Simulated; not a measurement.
**Single-point calculation of C₂HCl₂FZr**

C₂HCl₂FZr, computed with RHF-CCSD(T), frozen core/def2-TZVPP.

The geometry comes from this level: PBE0-D4/def2-TZVP.

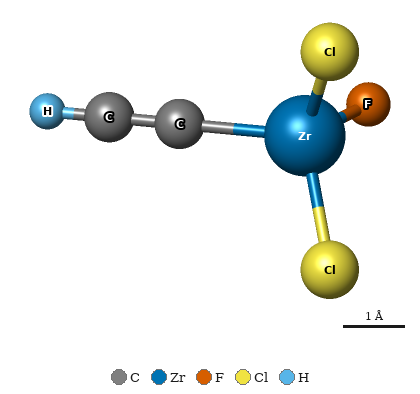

*The structure as given in the input (ball-and-stick view, seen at a tilt). Sticks mark near contacts.*

Bond lengths as drawn: Cl–Zr 2.33 Å, C–C 1.22 Å, C–H 1.07 Å, C–Zr 2.16 Å and F–Zr 1.88 Å.

### Input file
```yaml
crystal:
  periodic: [false, false, false]
  atoms:
    - {symbol: C, position_ang: [1.640440, -1.328483, 0.765260]}
    - {symbol: C, position_ang: [0.738204, -0.630677, 0.345722]}
    - {symbol: Zr, position_ang: [-0.869714, 0.598493, -0.403730]}
    - {symbol: F, position_ang: [-2.246925, -0.528660, -1.009404]}
    - {symbol: Cl, position_ang: [-0.055366, 1.885931, -2.162539]}
    - {symbol: Cl, position_ang: [-1.639837, 1.944738, 1.330820]}
    - {symbol: H, position_ang: [2.433188, -1.941342, 1.133850]}
basis:
  gaussian: {orbitals: def2-TZVPP}
correlation: {method: ccsd_t}
output: {orbitals: {seedname: orbitals}}
```

Hardware: 4 threads of Arm Neoverse V1, 23 GiB of memory available, shared host.

Run as:
```bash
dft run in.yaml --threads 4 --pin off --events-out ev --progress --plain --max-ram 10444MiB
```

### Log
```
Functional definition: HF
  name "HF"
  cite "Fock, Z. Phys. 61, 126 (1930) doi:10.1007/BF01340294"
  parent pbe
  exchange = exact_x
  correlation = 0
1555 factors; integrals over basis functions are off by at most 7.3e-4 eV
mean field evaluation 1: about -31059.0564 eV, gradient 4.8e1 eV
mean field evaluation 2: about -31059.3462 eV, gradient 4.8e1 eV
mean field evaluation 4: about -31064.4651 eV, gradient 4.4e0 eV
mean field evaluation 8: about -31064.5470 eV, gradient 6.1e-1 eV
mean field evaluation 16: about -31064.5483 eV, gradient 1.2e-6 eV
mean field -31064.54832313 eV, -1141.6010945678 hartree, gradient 1.2e-6 eV, S^2 0.000000; 0 other end points of the search recorded, 0 dependent functions left out
13 core orbitals not correlated: weight in the atoms' cores, before any rotation towards them, 1.000 or more for the frozen orbitals, at most 0.000 for the correlated occupied ones
reference -31064.54832313 eV, -1141.6010945678 hartree; 21, 21 occupied and 213, 213 virtual orbitals, 1555 factors
second order -34.41169931 eV of doubles, -0.00000000 eV of singles
cycle   1  -34.02523888 eV  change    3.9e-1 eV  update   1.7e-1
cycle   2  -34.88292880 eV  change   -8.6e-1 eV  update   7.4e-2
cycle   3  -35.14768561 eV  change   -2.6e-1 eV  update   3.2e-2
cycle   4  -35.14811241 eV  change   -4.3e-4 eV  update   9.9e-3
cycle   5  -35.13566725 eV  change    1.2e-2 eV  update   3.6e-3
cycle   6  -35.13725844 eV  change   -1.6e-3 eV  update   1.3e-3
cycle   7  -35.13835440 eV  change   -1.1e-3 eV  update   4.6e-4
cycle   8  -35.13823111 eV  change    1.2e-4 eV  update   1.9e-4
cycle   9  -35.13827039 eV  change   -3.9e-5 eV  update   7.5e-5
cycle  10  -35.13834315 eV  change   -7.3e-5 eV  update   2.6e-5
cycle  11  -35.13828875 eV  change    5.4e-5 eV  update   1.4e-5
cycle  12  -35.13827697 eV  change    1.2e-5 eV  update   5.0e-6
```

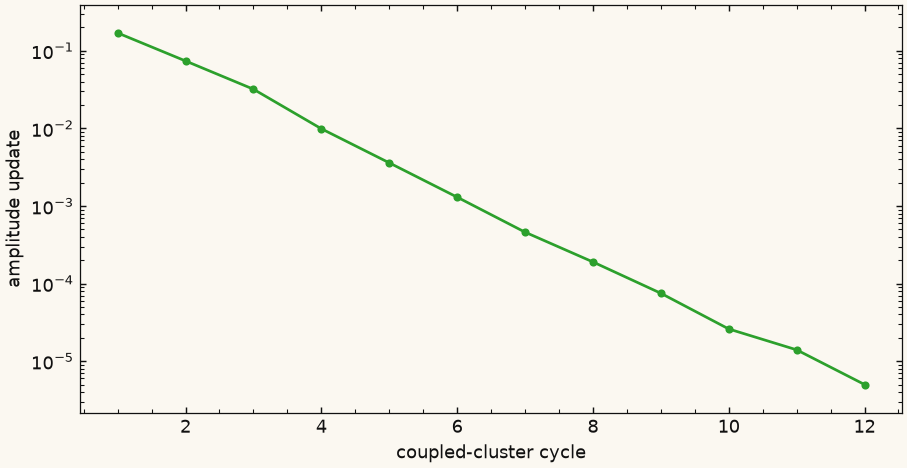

*Convergence of the coupled-cluster equations: amplitude update against the coupled-cluster cycle.*

The residual falls at every step.

```
perturbative correction -1.68643303 eV, -0.0619752706 hartree
Total energy: -31101.37303312 eV, -1142.9543776995 hartree
```

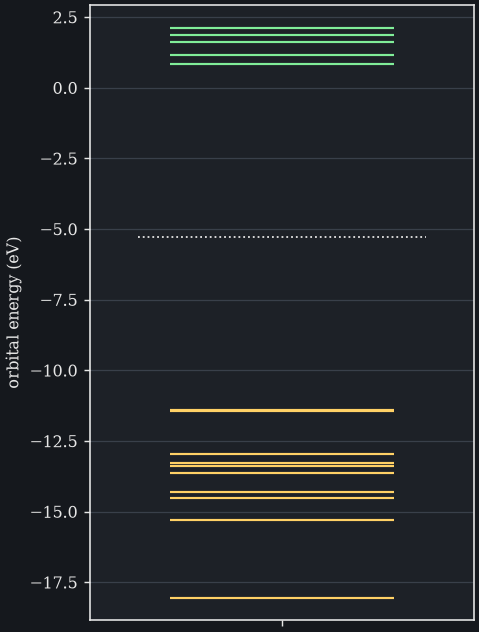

*Orbital energies near the frontier; the dotted line parts filled from empty levels, and levels within 0.02 eV of each other stand side by side.*

Highest filled −11.39 eV, lowest empty 0.84 eV, 12.23 eV apart.

### Results in brief

- outcome: converged
- total energy: −31101.3730 eV
- mean-field energy: −31064.5483 eV
- CCSD correlation: −35.1383 eV
- (T) correction: −1.6864 eV
- T1 diagnostic: 0.016
- SCF solution under orbital rotations: stable
- HOMO: −11.39 eV
- LUMO: 0.84 eV
- wall time: 4.9 min (CPU time 19 min)
- peak memory: 5.6 GiB
